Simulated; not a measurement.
# Single-point calculation of CH₄OSi₂

System: CH₄OSi₂.
Method: RKS wB97M-V/def2-TZVPP.

The geometry is a minimum found at another level. The geometry comes from this level: PBE0-D4/def2-TZVP.

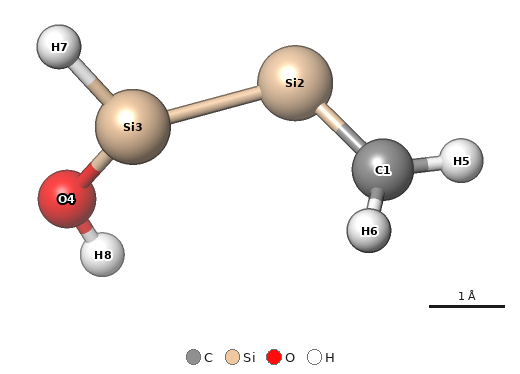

**Figure 1.** The input geometry (ball-and-stick view, seen at a tilt; atoms are numbered from 1 in the order of the input).

Input:
```yaml
crystal:
  periodic: [false, false, false]
  atoms:
    - {symbol: C, position_ang: [-0.767888, 1.833136, -0.367940]}
    - {symbol: Si, position_ang: [-0.448382, 0.782668, 0.968686]}
    - {symbol: Si, position_ang: [0.948145, -0.966286, 0.467843]}
    - {symbol: O, position_ang: [0.389953, -2.372559, -0.167384]}
    - {symbol: H, position_ang: [-1.508099, 2.623212, -0.271271]}
    - {symbol: H, position_ang: [-0.217666, 1.849111, -1.301232]}
    - {symbol: H, position_ang: [1.898499, -1.462897, 1.508093]}
    - {symbol: H, position_ang: [-0.294562, -2.286375, -0.836796]}
basis:
  gaussian: {orbitals: def2-TZVPP}
hamiltonian: {xc: {name: wB97M-V}}
```

Machine: 2 threads of Arm Neoverse V1, 23 GiB of memory available, shared host.

Launched with:
```bash
dft run in.yaml --threads 2 --pin off --events-out ev --progress --plain --max-ram 4352MiB
```

The program's output:
```
Functional definition: wB97M-V
  name "wB97M-V"
  cite "Mardirossian & Head-Gordon, J. Chem. Phys. 144, 214110 (2016) doi:10.1063/1.4952647"
  cite "Becke, J. Chem. Phys. 107, 8554 (1997) doi:10.1063/1.475007"
  cite "Vydrov & Van Voorhis, J. Chem. Phys. 133, 244103 (2010) doi:10.1063/1.3521275"
  # Of w^i u^j: cxij and so on, Table III.
  parameter omega = 0.3/bohr
  parameter cx = 0.15
  parameter cx01 = 1.007
  parameter cx10 = 0.259
  parameter css00 = 0.443
  parameter css04 = -1.437
  parameter css10 = -4.535
  parameter css20 = -3.390
  parameter css43 = 4.278
  parameter cos00 = 1.000
  parameter cos10 = 1.358
  parameter cos20 = 2.924
  parameter cos21 = -8.812
  parameter cos60 = -1.390
  parameter cos61 = 9.142
  parameter b = 6.0
  parameter c = 0.01
  gx(w, u) = 1 - cx + cx01*u + cx10*w
  gss(w, u) = css00 + css04*u^4 + css10*w + css20*w^2 + css43*w^4*u^3
  gos(w, u) = cos00 + cos10*w + (cos20 + cos21*u)*w^2 + (cos60 + cos61*u)*w^6
  exchange = spin_sum(e_x_unif_sr(omega)*gx(b97_w, b97_u_x)) + cx*exact_x_sr(omega) + exact_x_lr(omega)
  correlation = spin_sum(e_c_pw_mod_same_spin*gss(b97_w, b97_u_same))
      + integral(e_c_pw_mod_opposite_spin*gos(b97_w_opposite, b97_u_opposite)) + vv10(b, c)
1149 factors; their error is unknown
254 factors; integrals over basis functions are off by at most 1.1e-5 eV
mean field evaluation 1: about -18892.8255 eV, gradient 6.6e1 eV
mean field evaluation 2: about -18887.3642 eV, gradient 8.0e1 eV
mean field evaluation 4: about -18902.0250 eV, gradient 1.7e0 eV
mean field evaluation 8: about -18902.0461 eV, gradient 1.4e-1 eV
mean field evaluation 16: about -18902.0520 eV, gradient 6.2e-4 eV
mean field -18902.05201632 eV, -694.6375993288 hartree, gradient 4.1e-5 eV, S^2 0.000000; 0 other end points of the search recorded, 0 dependent functions left out
reference -18902.05206413 eV, -694.6376010856 hartree; 23, 23 occupied and 179, 179 virtual orbitals, 1149 factors
Total energy: -18902.05206413 eV, -694.6376010856 hartree
```

Summary:

| quantity | value |
| --- | --- |
| outcome | converged |
| total energy | −18902.0521 eV |
| SCF solution under orbital rotations | stable |
| wall time | 12 s (CPU time 22 s) |
| peak memory | 0.44 GiB |
